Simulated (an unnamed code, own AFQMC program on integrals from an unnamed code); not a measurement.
# The iron atom (septet): AFQMC on the coupled-cluster ladder, def2-TZVP, part 2 of 2

unnamed code, Gaussian basis, and an in-house AFQMC program on its integrals; all values are calculated; def2-TZVP, frozen cores.

## 12. CCSDT(Q) on UHF

Input file in.yaml:

```yaml
crystal:
  periodic: [false, false, false]
  atoms:
    - {symbol: Fe, position_ang: [0.000000, 0.000000, 0.000000]}
basis:
  gaussian: {orbitals: def2-TZVP}
magnetization: {spin_polarized: true, initial_magnetization: 6}
correlation: {method: ccsdt_q, electrons: outside_noble_gas}
```

Run with:

```sh
dft run in.yaml --threads 1 --pin off --events-out ev --progress --plain --max-ram 24576MiB --backend cuda --devices 0, --max-vram 18GiB
```

The log of the run, cut to the lines that bear on the results:

```text
Functional definition: HF
  name "HF"
  cite "Fock, Z. Phys. 61, 126 (1930) doi:10.1007/BF01340294"
  parent pbe
[...]
441 factors; integrals over basis functions are off by at most 3.7e-8 eV
[...]
mean field -34350.13123488 eV, -1262.3440395265 hartree, gradient 2.3e-6 eV, S^2 12.002789; 17 other end points of the search recorded, 0 dependent functions left out
determinant -34350.13123488 eV, -1262.3440395265 hartree, with singles and doubles -34353.61757302 eV, -1262.4721600901 hartree
determinant -34349.69801134 eV, -1262.3281188553 hartree, with singles and doubles -34353.21498405 eV, -1262.4573652185 hartree
determinant -34349.59415814 eV, -1262.3243023204 hartree, with singles and doubles -34353.08691449 eV, -1262.4526587489 hartree
determinant -34350.13123488 eV, -1262.3440395265 hartree, with singles and doubles -34353.63132132 eV, -1262.4726653307 hartree
determinant -34349.69801134 eV, -1262.3281188553 hartree, with singles and doubles -34353.24268298 eV, -1262.4583831353 hartree
determinant -34349.59415814 eV, -1262.3243023204 hartree, with singles and doubles -34353.09064923 eV, -1262.4527959979 hartree
9 core orbitals not correlated: weight in the atoms' cores, before any rotation towards them, 1.000 or more for the frozen orbitals, at most 0.000 for the correlated occupied ones
reference -34350.13123488 eV, -1262.3440395265 hartree; 7, 1 occupied and 29, 35 virtual orbitals, 441 factors
second order -3.30617248 eV of doubles, -0.00000000 eV of singles
cycle   1  -3.37866288 eV  change   -7.2e-2 eV  update   4.7e-2
[...]
cycle  26  -3.67481658 eV  change   -4.0e-7 eV  update   2.1e-7
perturbative correction -0.01170188 eV, -0.0004300360 hartree
Total energy: -34353.81775334 eV, -1262.4795165811 hartree
```

It took 11 s on 1 × NVIDIA H100 80GB HBM3 with 1 thread of AMD EPYC 7R13 (Zen 3), shared host; peak host memory 1.6 GiB.

From the report: ⟨S²⟩ of the determinant 12.003 (pure septet: 12.00); correlation -3.6865 eV; T1 0.012; largest double amplitude 0.26.

## 13. CCSD(T) on UHF

Input file in.yaml:

```yaml
crystal:
  periodic: [false, false, false]
  atoms:
    - {symbol: Fe, position_ang: [0.000000, 0.000000, 0.000000]}
basis:
  gaussian: {orbitals: def2-TZVPP}
magnetization: {spin_polarized: true, initial_magnetization: 6}
correlation: {method: ccsd_t, electrons: outside_noble_gas}
```

The command is unchanged.

The log of the run, cut to the lines that bear on the results:

```text
Functional definition: HF
  name "HF"
  cite "Fock, Z. Phys. 61, 126 (1930) doi:10.1007/BF01340294"
  parent pbe
[...]
451 factors; integrals over basis functions are off by at most 1.7e-4 eV
[...]
mean field -34351.02534821 eV, -1262.3768975854 hartree, gradient 2.8e-6 eV, S^2 12.002860; 16 other end points of the search recorded, 0 dependent functions left out
determinant -34351.02534821 eV, -1262.3768975854 hartree, with singles and doubles -34355.18927626 eV, -1262.5299191188 hartree
determinant -34350.70475525 eV, -1262.3651160115 hartree, with singles and doubles -34354.88595579 eV, -1262.5187722972 hartree
determinant -34350.62312998 eV, -1262.3621163383 hartree, with singles and doubles -34354.78484195 eV, -1262.5150564322 hartree
determinant -34351.02534821 eV, -1262.3768975854 hartree, with singles and doubles -34355.18484833 eV, -1262.5297563953 hartree
determinant -34350.70475525 eV, -1262.3651160115 hartree, with singles and doubles -34354.88663939 eV, -1262.5187974191 hartree
determinant -34350.62312998 eV, -1262.3621163383 hartree, with singles and doubles -34354.77957298 eV, -1262.5148628010 hartree
9 core orbitals not correlated: weight in the atoms' cores, before any rotation towards them, 1.000 or more for the frozen orbitals, at most 0.000 for the correlated occupied ones
reference -34351.02534821 eV, -1262.3768975854 hartree; 7, 1 occupied and 48, 54 virtual orbitals, 451 factors
second order -4.00786416 eV of doubles, -0.00000000 eV of singles
cycle   1  -4.15949996 eV  change    1.5e-7 eV  update   7.9e-6
perturbative correction -0.10818980 eV, -0.0039759016 hartree
Total energy: -34355.29303797 eV, -1262.5337322913 hartree
```

It took 14 s on 1 × NVIDIA H100 80GB HBM3 with 1 thread of AMD EPYC 7R13 (Zen 3), shared host; peak host memory 1.6 GiB.

From the report: ⟨S²⟩ of the determinant 12.003 (pure septet: 12.00); correlation -4.2677 eV; T1 0.013; largest double amplitude 0.05.

## 14. CCSD(T) on UHF

in.yaml: that of step 13 with these lines changed.

```diff
@@ -5,3 +5,3 @@
 basis:
-  gaussian: {orbitals: def2-TZVPP}
+  gaussian: {orbitals: "def2-QZVPP.json"}
 magnetization: {spin_polarized: true, initial_magnetization: 6}
```

Same command.

The log of the run, cut to the lines that bear on the results:

```text
Functional definition: HF
  name "HF"
  cite "Fock, Z. Phys. 61, 126 (1930) doi:10.1007/BF01340294"
  parent pbe
[...]
690 factors; integrals over basis functions are off by at most 1.6e-4 eV
[...]
mean field -34351.89626717 eV, -1262.4089032668 hartree, gradient 6.3e-7 eV, S^2 12.002879; 17 other end points of the search recorded, 0 dependent functions left out
determinant -34351.89626717 eV, -1262.4089032668 hartree, with singles and doubles -34356.32425777 eV, -1262.5716289202 hartree
determinant -34351.61797847 eV, -1262.3986763458 hartree, with singles and doubles -34356.06247905 eV, -1262.5620087296 hartree
determinant -34351.54576837 eV, -1262.3960226737 hartree, with singles and doubles -34355.97566513 eV, -1262.5588183769 hartree
determinant -34348.68665265 eV, -1262.2909521087 hartree, with singles and doubles -34353.11645232 eV, -1262.4537442440 hartree
determinant -34348.68633934 eV, -1262.2909405949 hartree, with singles and doubles -34353.11556241 eV, -1262.4537115406 hartree
determinant -34351.89626717 eV, -1262.4089032668 hartree, with singles and doubles -34356.30405506 eV, -1262.5708864841 hartree
determinant -34351.61797847 eV, -1262.3986763458 hartree, with singles and doubles -34356.04749925 eV, -1262.5614582319 hartree
determinant -34351.54576837 eV, -1262.3960226737 hartree, with singles and doubles -34355.95674054 eV, -1262.5581229111 hartree
9 core orbitals not correlated: weight in the atoms' cores, before any rotation towards them, 1.000 or more for the frozen orbitals, at most 0.000 for the correlated occupied ones
reference -34351.89626717 eV, -1262.4089032668 hartree; 7, 1 occupied and 84, 90 virtual orbitals, 690 factors
second order -4.26334006 eV of doubles, -0.00000000 eV of singles
cycle   1  -4.40778830 eV  change   -4.1e-7 eV  update   3.9e-6
perturbative correction -0.12670018 eV, -0.0046561457 hartree
Total energy: -34356.43075564 eV, -1262.5755426447 hartree
```

Wall time 21 s (1 × NVIDIA H100 80GB HBM3 with 1 thread of AMD EPYC 7R13 (Zen 3), shared host); peak host memory 1.6 GiB.

From the report: ⟨S²⟩ of the determinant 12.003 (pure septet: 12.00); correlation -4.5345 eV; T1 0.014; largest double amplitude 0.04.

## 15. Phaseless AFQMC, CISD trial on UHF

It reads the integrals that the CCSD(T) run on this determinant wrote.

Run with:

```sh
afqmc ham --method phaseless --trial cisd --walkers 4000 --populations 20 --least-time 60 --time-step 0.005 --steps-per-block 50 --equilibration-blocks 40 --max-blocks 4000 --target-error 0.00017 --factor-cut 1e-05 --start spin_pure --seed 5168 --release-times 0.24,0.6,1.2,2,3,4.2 --release-step 0.04 --release-every 3 --taylor-order 6
```

The log of the run:

```text
orbitals 36  electrons 7 1  factors 271 of 305
reference energy -1262.34403896 Eh
CCSD correlation -0.12862560 Eh in 13 cycles, weight of the determinant in the CISD state 0.9465
energy of the start -1262.472669 Eh
 block  time / (1/Eh)  mean weight  energy / Eh
     1     0.250  1.0001  -1262.472965
     2     0.500  1.0001  -1262.473547
     3     0.750  1.0000  -1262.474169
     4     1.000  1.0000  -1262.474298
     5     1.250  0.9997  -1262.474188
     6     1.500  1.0000  -1262.474772
     7     1.750  1.0000  -1262.474804
     8     2.000  0.9997  -1262.474839
     9     2.250  1.0003  -1262.475020
    10     2.500  1.0003  -1262.474948
    11     2.750  0.9998  -1262.474981
    13     3.250  1.0000  -1262.475115
    15     3.750  1.0001  -1262.475466
    17     4.250  1.0002  -1262.475623
    19     4.750  1.0002  -1262.475049
    21     5.250  0.9999  -1262.475319
    23     5.750  1.0000  -1262.475752
    25     6.250  0.9998  -1262.475234
    27     6.750  0.9999  -1262.475319
    29     7.250  0.9999  -1262.475598
    31     7.750  0.9999  -1262.475634
    33     8.250  0.9998  -1262.475676
    35     8.750  0.9999  -1262.475899
    37     9.250  0.9998  -1262.475994
    39     9.750  0.9999  -1262.475987
    41    10.250  1.0001  -1262.475315
    43    10.750  1.0001  -1262.475751
    45    11.250  0.9995  -1262.476345
    47    11.750  1.0002  -1262.476085
    49    12.250  1.0002  -1262.475991
    51    12.750  1.0003  -1262.476174
    53    13.250  1.0000  -1262.476392
    55    13.750  0.9995  -1262.475898
    57    14.250  1.0001  -1262.476278
    59    14.750  1.0000  -1262.476563
    61    15.250  0.9997  -1262.476636
    63    15.750  1.0003  -1262.476501
    65    16.250  1.0001  -1262.476330
    67    16.750  1.0003  -1262.476808
    69    17.250  1.0000  -1262.476056
    71    17.750  0.9999  -1262.476811
    73    18.250  1.0001  -1262.476650
    75    18.750  0.9999  -1262.476181
    77    19.250  1.0003  -1262.476705
    79    19.750  1.0000  -1262.476355
    81    20.250  1.0004  -1262.476711
    83    20.750  1.0004  -1262.477508
    85    21.250  0.9999  -1262.477472
    87    21.750  1.0000  -1262.476618
    89    22.250  0.9999  -1262.476374
error from the spread of 20 populations
released: time / (1/Eh)  energy / Eh  error  mean overlap
  0.24  -1262.476366  0.000132  0.9982
  0.60  -1262.476299  0.000128  0.9964
  1.20  -1262.476475  0.000153  0.9952
  2.00  -1262.476610  0.000124  0.9900
  3.00  -1262.476850  0.000145  0.9882
  4.20  -1262.476996  0.000274  0.9749
energy -1262.476383 +/- 0.000118 Eh
```

Energy -34353.7325 ± 0.0032 eV. Caveats: constraint bias not in the error.

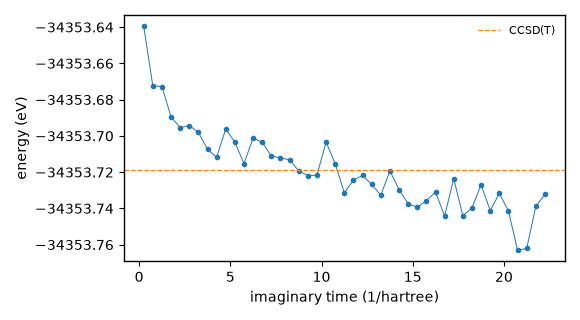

Block energies along the walk.

## 16. All levels side by side

On the ROHF determinant, counted from CCSDT(Q) (a yardstick, not exact):

```csv
level,energy (eV),from CCSDT(Q) (kcal/mol),statistical error (kcal/mol)
HF,-34350.0398,+86.33,
MP2,-34353.3593,+9.78,
CCSD,-34353.5673,+4.98,
CCSD(T),-34353.6592,+2.86,
CCSDT(Q),-34353.7833,0.00,
"Phaseless AFQMC, CISD trial, step 0.005, 4000 walkers",-34353.6734,+2.53,0.06
```

On the UHF determinant, counted from CCSDT(Q) (a yardstick, not exact):

```
                                                level  energy (eV)  from CCSDT(Q) (kcal/mol)  statistical error (kcal/mol)
                                                   HF  -34350.1312                    +85.01                                    
                                                  MP2  -34353.4374                     +8.77                                    
                                                 CCSD  -34353.6313                     +4.30                                    
                                              CCSD(T)  -34353.7190                     +2.28                                    
                                             CCSDT(Q)  -34353.8178                      0.00                                    
Phaseless AFQMC, CISD trial, step 0.005, 4000 walkers  -34353.7325                     +1.97                          0.07
```

The functionals' totals stand on their own zeros and serve differences with other points: PBE -34375.700 eV; r2SCAN -34382.092 eV; PBE0 -34376.708 eV; B3LYP -34383.341 eV; wB97M-V -34380.317 eV; B2PLYP -34374.781 eV.

## 17. What came out

The summary covers parts 1 to 2.

```
                                         quantity                  value
                    CCSD(T) on ROHF from CCSDT(Q)         +2.86 kcal/mol
Phaseless AFQMC, CISD trial on ROHF from CCSDT(Q)  +2.53 ± 0.06 kcal/mol
                     CCSD(T) on UHF from CCSDT(Q)         +2.28 kcal/mol
 Phaseless AFQMC, CISD trial on UHF from CCSDT(Q)  +1.97 ± 0.07 kcal/mol
```

What this shows: On ROHF the phaseless walk with the CISD trial lies +2.53 kcal/mol from CCSDT(Q), 42 times its error bar. On UHF the phaseless walk with the CISD trial lies +1.97 kcal/mol from CCSDT(Q), 27 times its error bar. Error bars are statistical and leave out the constraint, the time step and what remains of the start.
